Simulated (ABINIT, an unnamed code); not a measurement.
**How the form of the self-energy moves the gap of ZnS2 (Pa-3)**

How much does the gap of ZnS2 (Pa-3) depend on the approximation to the self-energy?

Main program and level: ABINIT 10.8.3; LDA and many-body steps on it, plane waves.

### Step 1. The starting structure

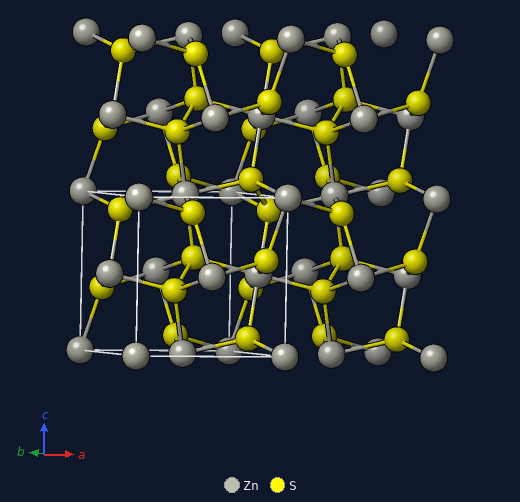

The starting structure, seen slightly off an axis (zinc light grey, sulfur yellow). 2×1×2 cells are drawn. Bonds to atoms that aren't drawn are left out. Some periodic images of atoms are drawn too.

The cell and positions are those that the Materials Project relaxed with its own functionals (PBE, PBE+U or r2SCAN), kept fixed.

### Step 2. Empty states on the mesh, 2×2×2 mesh, 771 bands

This step: ABINIT 10.8.3; DFT, LDA, plane waves, norm-conserving pseudopotentials.

The sums over transitions need many empty states on a uniform mesh; this step solves for them.

run.abi reads:

```
acell 3*1.0 Angstrom
rprim 
  5.945430460000 0.000000000000 0.000000000000
  0.000000000000 5.945430460000 0.000000000000
  0.000000000000 0.000000000000 5.945430460000
ntypat 2
znucl 30 16
natom 12
typat 1 1 1 1 2 2 2 2 2 2 2 2
xred 
  0.500000000000 0.500000000000 0.000000000000
  0.500000000000 0.000000000000 0.500000000000
  0.000000000000 0.500000000000 0.500000000000
  0.000000000000 0.000000000000 0.000000000000
  0.100246390000 0.899753610000 0.399753610000
  0.899753610000 0.399753610000 0.100246390000
  0.399753610000 0.100246390000 0.899753610000
  0.600246390000 0.600246390000 0.600246390000
  0.899753610000 0.100246390000 0.600246390000
  0.100246390000 0.600246390000 0.899753610000
  0.600246390000 0.899753610000 0.100246390000
  0.399753610000 0.399753610000 0.399753610000
pp_dirpath "pseudos"
pseudos "Zn.upf, S.upf"
ecut 30
ngkpt 2 2 2
nshiftk 1
shiftk 0 0 0
kptopt 1
chksymbreak 0
iscf -2
irdden 1
istwfk *1
nband 771
nbdbuf 70
tolwfr 1e-09
nstep 60
prtvol 0
indata_prefix "in"
outdata_prefix "out"
tmpdata_prefix "tmp"
```

Launch:

```console
$ OMP_NUM_THREADS=4 mpirun -n 4 abinit run.abi > log
```

Numbers of over 12 decimals in the logs are rounded to 6 here.

Output:

```text
.Version 10.8.3 of ABINIT. v10.8.2 released Aug 2026.

 Symmetries : space group Pa -3 (#205); Bravais cP (primitive cubic)
[... echo of the input left out ...]
== DATASET  1 ==================================================================
-   mpi_nproc: 4, omp_nthreads: 4 (-1 if OMP is not activated)

--- !DatasetInfo
iteration_state: {dtset: 1, }
dimensions: {natom: 12, nkpt: 4, mband: 771, nsppol: 1, nspinor: 1, nspden: 1, mpw: 11152, }
cutoff_energies: {ecut:  30.0, pawecutdg:  -1.0, }
[...]
4.46850    4.46858    4.47259    4.47261    4.47271    4.47287    4.48018    4.48486
   4.48523    4.48543    4.49639    4.49654    4.49793    4.50467    4.50670    4.51587
   4.51778    4.51996    4.54214
 prteigrs : prtvol=0 or 1, do not print more k-points.

== END DATASET(S) ==============================================================
================================================================================

 -outvars: echo values of variables after computation  --------
            nband         771
             nkpt           4
          spgroup         205
 [... the other variables as echoed above ...]

 Calculation completed.
```

Elapsed: 6.4 min, on 4 MPI ranks of Arm Neoverse V2, shared host; peak memory 1 GiB.

Numbers from this step:

- gap: 1.640 eV
- k of the valence top: 0, 0, 0
- k of the conduction bottom: 0, 0, 0
- least direct gap: 1.640 eV
- k points computed: 4
- lowest point of the top converged band, above the valence top: 110.0333 eV

On this mesh the gap is 1.640 eV.

The density comes from a self-consistent run that is not shown.

### Step 3. Screening, 2×2×2 mesh, 323 bands, screening to 176.9 eV

The RPA dielectric matrix is built and inverted for each q.

This step: RPA screening on LDA, plane waves, norm-conserving pseudopotentials.

Changes to run.abi since step 2:

```diff
@@ -30,10 +30,11 @@
 chksymbreak 0
-iscf -2
-irdden 1
 istwfk *1
-nband 771
-nbdbuf 70
-tolwfr 1e-09
-nstep 60
-prtvol 0
+occopt 1
+irdwfk 1
+optdriver 3
+nband 323
+ecuteps 6.5
+inclvkb 2
+awtr 1
+symchi 1
 indata_prefix "in"
```

Launch:

```console
$ OMP_NUM_THREADS=1 mpirun -n 16 abinit run.abi > log
```

Output:

```text
.Version 10.8.3 of ABINIT. v10.8.2 released Aug 2026.

 Symmetries : space group Pa -3 (#205); Bravais cP (primitive cubic)
[... echo of the input left out ...]
== DATASET  1 ==================================================================
-   mpi_nproc: 16, omp_nthreads: 1 (-1 if OMP is not activated)

--- !DatasetInfo
iteration_state: {dtset: 1, }
dimensions: {natom: 12, nkpt: 4, mband: 323, nsppol: 1, nspinor: 1, nspden: 1, mpw: 11152, }
cutoff_energies: {ecut:  30.0, pawecutdg:  -1.0, }
electrons: {nelect:   1.28000000E+02, charge:   0.00000000E+00, occopt:   1.00000000E+00, tsmear:   1.00000000E-02, }

 SCREENING: Calculation of the susceptibility and dielectric matrices

 Based on a program developped by R.W. Godby, V. Olevano, G. Onida, and L. Reining.
 Incorporated in ABINIT by V. Olevano, G.-M. Rignanese, and M. Torrent.
.Using double precision arithmetic ; gwpc =  8

[... cell and pseudopotentials left out ...]
--------------------------------------------------------------------------------

 ==== K-mesh for the wavefunctions ====
 Number of points in the irreducible wedge :     4
[... list of points left out ...]
 Together with 24 symmetry operations and time-reversal symmetry
 yields     8 points in the full Brillouin Zone.

 ==== Q-mesh for the screening function ====
 Number of points in the irreducible wedge :     4
[... list of points left out ...]
 Together with 24 symmetry operations and time-reversal symmetry
 yields     8 points in the full Brillouin Zone.

 setmesh: FFT mesh size selected  =    48x   48x   48
          total number of points  =       110592

 vcoul_init : cutoff-mode = AUXILIARY_FUNCTION
 q-points for optical limit:   1
     1)      0.000010    0.000020    0.000030

- screening: taking advantage of time-reversal symmetry
- Maximum band index for partially occupied states nbvw = 64
- Remaining bands to be divided among processors   nbcw = 259
- Number of bands treated by each node ~16

 Number of electrons calculated from density =  128.0000; Expected =  128.0000
 average of density, n =  0.090253
 r_s =    1.3830
 omega_plasma =   28.9793 [eV]

 calculating chi0 at frequencies [eV] :
  1    0.000000E+00    0.000000E+00
  2    0.000000E+00    2.897926E+01

--------------------------------------------------------------------------------
  q-point number  1        q = ( 0.000000, 0.000000, 0.000000) [r.l.u.]
--------------------------------------------------------------------------------
[... chi0 elements left out ...]
 For q-point:  0.000010 0.000020 0.000030
  dielectric constant =   9.5987
  dielectric constant without local fields =  10.6343

  Average fulfillment of the sum rule on Im[epsilon] for q-point    1 :     44.34  [%]
[... wings left out ...]
  q-point number  2        q = ( 0.500000, 0.000000, 0.000000) [r.l.u.]
--------------------------------------------------------------------------------
[... chi0 elements left out ...]
  Average fulfillment of the sum rule on Im[epsilon] for q-point    2 :     46.90  [%]

 [... 2 further q-points ...]
```

Wall time 3.1 min (16 MPI ranks); peak memory 14 GiB.

Numbers from this step:

* ε∞ with local fields, on this mesh, along the program's q direction: 9.599
* the same without local fields: 10.63
* plasma frequency: 28.98 eV
* plane waves in the screening matrix: 1141

Local fields lower ε∞ by 10 %. On a Γ-centred mesh this coarse the value itself is usually too large, while a short band sum pulls it down.

### Step 4. G0W0, Godby-Needs plasmon pole

The self-energy is evaluated for the states that the input lists, and the levels follow from it, in one-shot runs by the linearised quasiparticle equation.

This step: G0W0 on LDA, plane waves, norm-conserving pseudopotentials.

Changes to run.abi since step 3:

```diff
@@ -33,8 +33,15 @@
 irdwfk 1
-optdriver 3
+optdriver 4
 nband 323
+gwcalctyp 0
+ecutsigx 30
+symsigma 1
+nkptgw 1
+kptgw 
+  0.0000000000 0.0000000000 0.0000000000
+bdgw 
+  63 66
 ecuteps 6.5
-inclvkb 2
-awtr 1
-symchi 1
+irdscr 1
+ppmodel 1
 indata_prefix "in"
```

Output:

```text
.Version 10.8.3 of ABINIT. v10.8.2 released Aug 2026.

 Symmetries : space group Pa -3 (#205); Bravais cP (primitive cubic)
[... echo of the input left out ...]
== DATASET  1 ==================================================================
-   mpi_nproc: 16, omp_nthreads: 1 (-1 if OMP is not activated)

--- !DatasetInfo
iteration_state: {dtset: 1, }
dimensions: {natom: 12, nkpt: 4, mband: 323, nsppol: 1, nspinor: 1, nspden: 1, mpw: 11152, }
cutoff_energies: {ecut:  30.0, pawecutdg:  -1.0, }
electrons: {nelect:   1.28000000E+02, charge:   0.00000000E+00, occopt:   1.00000000E+00, tsmear:   1.00000000E-02, }

 SIGMA: Calculation of the GW corrections

 Based on a program developped by R.W. Godby, V. Olevano, G. Onida, and L. Reining.
 Incorporated in ABINIT by V. Olevano, G.-M. Rignanese, and M. Torrent.
.Using double precision arithmetic ; gwpc =  8

[... cell and pseudopotentials left out ...]
--------------------------------------------------------------------------------

 ==== K-mesh for the wavefunctions ====
 Number of points in the irreducible wedge :     4
[... list of points left out ...]
 Together with 24 symmetry operations and time-reversal symmetry
 yields     8 points in the full Brillouin Zone.

 ==== Q-mesh for screening function ====
 Number of points in the irreducible wedge :     4
[... list of points left out ...]
 Together with 24 symmetry operations and time-reversal symmetry
 yields     8 points in the full Brillouin Zone.

 vcoul_init : cutoff-mode = AUXILIARY_FUNCTION
 q-points for optical limit:   1
     1)      0.000010    0.000020    0.000030
 setmesh: FFT mesh size selected  =    60x   60x   60
          total number of points  =       216000

 Number of electrons calculated from density =  128.0000; Expected =  128.0000
 average of density, n =  0.090253
 r_s =    1.3830
 omega_plasma =   28.9793 [eV]

 === KS Band Gaps ===
  >>>> For spin  1
   Minimum direct gap =   1.6397 [eV], located at k-point      :   0.0000  0.0000  0.0000
   Fundamental gap    =   1.6397 [eV], Top of valence bands at :   0.0000  0.0000  0.0000
                                       Bottom of conduction at :   0.0000  0.0000  0.0000
 SIGMA fundamental parameters:
 PLASMON POLE MODEL  1
 number of plane-waves for SigmaX                11067
 number of plane-waves for SigmaC and W           1141
 number of plane-waves for wavefunctions         11067
 number of bands                                   323
 number of independent spin polarizations            1
 number of spinorial components                      1
 number of k-points in IBZ                           4
 number of q-points in IBZ                           4
 number of symmetry operations                      24
 number of k-points in BZ                            8
 number of q-points in BZ                            8
 number of frequencies for dSigma/dE                 9
 frequency step for dSigma/dE [eV]                0.25
 number of omega for Sigma on real axis              0
 max omega for Sigma on real axis  [eV]           0.00
 zcut for avoiding poles [eV]                     0.10

 EPSILON^-1 parameters (SCR file):
 dimension of the eps^-1 matrix on file           1141
 dimension of the eps^-1 matrix used              1141
 number of plane-waves for wavefunctions         11067
 number of bands                                   323
 number of q-points in IBZ                           4
 number of frequencies                               2
 number of real frequencies                          1
 number of imag frequencies                          1

 matrix elements of self-energy operator (all in [eV])

 Perturbative Calculation

--- !SelfEnergy_ee
iteration_state: {dtset: 1, }
kpoint     : [   0.000,    0.000,    0.000, ]
spin       : 1
KS_gap     :    1.640
QP_gap     :    2.677
Delta_QP_KS:    1.037
data: !SigmaeeData |
     Band     E0 <VxcDFT>   SigX SigC(E0)      Z dSigC/dE  Sig(E)    E-E0       E
       63   5.708 -15.516 -18.122   2.085   0.783  -0.278 -15.924  -0.408   5.300
       64   5.708 -15.516 -18.122   2.085   0.783  -0.278 -15.924  -0.408   5.300
       65   7.348 -11.786  -6.981  -4.008   0.790  -0.266 -11.157   0.629   7.977
       66   7.832 -13.778  -8.628  -4.069   0.797  -0.255 -12.916   0.862   8.693

== END DATASET(S) ==============================================================
================================================================================

 -outvars: echo values of variables after computation  --------
           etotal      0.0000000000E+00
            nband         323
             nkpt           4
          spgroup         205
 [... the other variables as echoed above ...]

 Calculation completed.
```

Wall time 20 s (16 MPI ranks); peak memory 9.9 GiB.

This step gave:

```
G0W0 gap on the points computed              : 2.677 eV
starting gap on the mesh                     : 1.640 eV
k of the valence top                         : 0, 0, 0
k of the conduction bottom                   : 0, 0, 0
Z at the valence top                         : 0.783
Z at the conduction bottom                   : 0.79
least direct G0W0 gap on the computed points : 2.677 eV
```

The gap on the mesh goes from 1.64 eV to 2.68 eV, a correction of +1.04 eV.

### Step 5. G0W0, von der Linden-Horsch plasmon pole

Changes to run.abi since step 4:

```diff
@@ -45,3 +45,3 @@
 irdscr 1
-ppmodel 1
+ppmodel 3
 indata_prefix "in"
```

Output:

```text
.Version 10.8.3 of ABINIT. v10.8.2 released Aug 2026.

 Symmetries : space group Pa -3 (#205); Bravais cP (primitive cubic)
[... echo of the input left out ...]
== DATASET  1 ==================================================================
-   mpi_nproc: 16, omp_nthreads: 1 (-1 if OMP is not activated)

--- !DatasetInfo
iteration_state: {dtset: 1, }
dimensions: {natom: 12, nkpt: 4, mband: 323, nsppol: 1, nspinor: 1, nspden: 1, mpw: 11152, }
cutoff_energies: {ecut:  30.0, pawecutdg:  -1.0, }
electrons: {nelect:   1.28000000E+02, charge:   0.00000000E+00, occopt:   1.00000000E+00, tsmear:   1.00000000E-02, }

 SIGMA: Calculation of the GW corrections

 Based on a program developped by R.W. Godby, V. Olevano, G. Onida, and L. Reining.
 Incorporated in ABINIT by V. Olevano, G.-M. Rignanese, and M. Torrent.
.Using double precision arithmetic ; gwpc =  8

[... cell and pseudopotentials left out ...]
--------------------------------------------------------------------------------

 ==== K-mesh for the wavefunctions ====
 Number of points in the irreducible wedge :     4
[... list of points left out ...]
 Together with 24 symmetry operations and time-reversal symmetry
 yields     8 points in the full Brillouin Zone.

 ==== Q-mesh for screening function ====
 Number of points in the irreducible wedge :     4
[... list of points left out ...]
 Together with 24 symmetry operations and time-reversal symmetry
 yields     8 points in the full Brillouin Zone.

 vcoul_init : cutoff-mode = AUXILIARY_FUNCTION
 q-points for optical limit:   1
     1)      0.000010    0.000020    0.000030
 setmesh: FFT mesh size selected  =    60x   60x   60
          total number of points  =       216000

 Number of electrons calculated from density =  128.0000; Expected =  128.0000
[...]
number of k-points in IBZ                           4
 number of q-points in IBZ                           4
 number of symmetry operations                      24
 number of k-points in BZ                            8
 number of q-points in BZ                            8
 number of frequencies for dSigma/dE                 9
 frequency step for dSigma/dE [eV]                0.25
 number of omega for Sigma on real axis              0
 max omega for Sigma on real axis  [eV]           0.00
 zcut for avoiding poles [eV]                     0.10

 EPSILON^-1 parameters (SCR file):
 dimension of the eps^-1 matrix on file           1141
 dimension of the eps^-1 matrix used              1141
 number of plane-waves for wavefunctions         11067
 number of bands                                   323
 number of q-points in IBZ                           4
 number of frequencies                               2
 number of real frequencies                          1
 number of imag frequencies                          1

 matrix elements of self-energy operator (all in [eV])

 Perturbative Calculation

--- !SelfEnergy_ee
iteration_state: {dtset: 1, }
kpoint     : [   0.000,    0.000,    0.000, ]
spin       : 1
KS_gap     :    1.640
QP_gap     :    2.719
Delta_QP_KS:    1.080
data: !SigmaeeData |
     Band     E0 <VxcDFT>   SigX SigC(E0)      Z dSigC/dE  Sig(E)    E-E0       E
       63   5.708 -15.516 -18.122   1.753   0.839  -0.192 -16.231  -0.716   4.992
       64   5.708 -15.516 -18.122   1.753   0.839  -0.192 -16.231  -0.716   4.992
       65   7.348 -11.786  -6.981  -4.376   0.848  -0.180 -11.423   0.364   7.712
       66   7.832 -13.778  -8.628  -4.456   0.853  -0.172 -13.185   0.593   8.424

== END DATASET(S) ==============================================================
================================================================================

 -outvars: echo values of variables after computation  --------
           etotal      0.0000000000E+00
            nband         323
             nkpt           4
          spgroup         205
 [... the other variables as echoed above ...]

 Calculation completed.
```

Elapsed: 42 s, on 16 MPI ranks; peak memory 6.5 GiB.

Numbers from this step:

- G0W0 gap on the points computed: 2.720 eV
- starting gap on the mesh: 1.640 eV
- k of the valence top: 0, 0, 0
- k of the conduction bottom: 0, 0, 0
- Z at the valence top: 0.839
- Z at the conduction bottom: 0.848
- least direct G0W0 gap on the computed points: 2.720 eV

Against G0W0 in ABINIT (2×2×2 mesh, 323 bands, screening to 176.9 eV, Godby-Needs plasmon pole), the gap moves by +0.043 eV.

[end of part 1 of 2]

[Paths, hosts, dates, memory and timing lines, banners, echoed tables and standing remarks are left out of the program output.]

[Logs are printed without paths, hosts, clocks, repeated set-up lines and the standing remarks that a program may print on its own settings, such as how far it seeks lower states.]

[Runs of the session that timed out or met a known fault of the program may be left out.]

[Hosts, paths, dates, database ids (printed as entryN), source tags and the programs' standing remarks are cut or masked in the printed files.]

[G0W0 gaps are taken among the corrected bands and points alone; a level outside them can change the order at an edge.]

[Where the unnamed code stands beside ABINIT at settings called matched, ABINIT's density can come from a denser mesh and the files from another edition; pairs whose starting gaps differed by over 0.03 eV were left out, so agreement reads better than it is.]
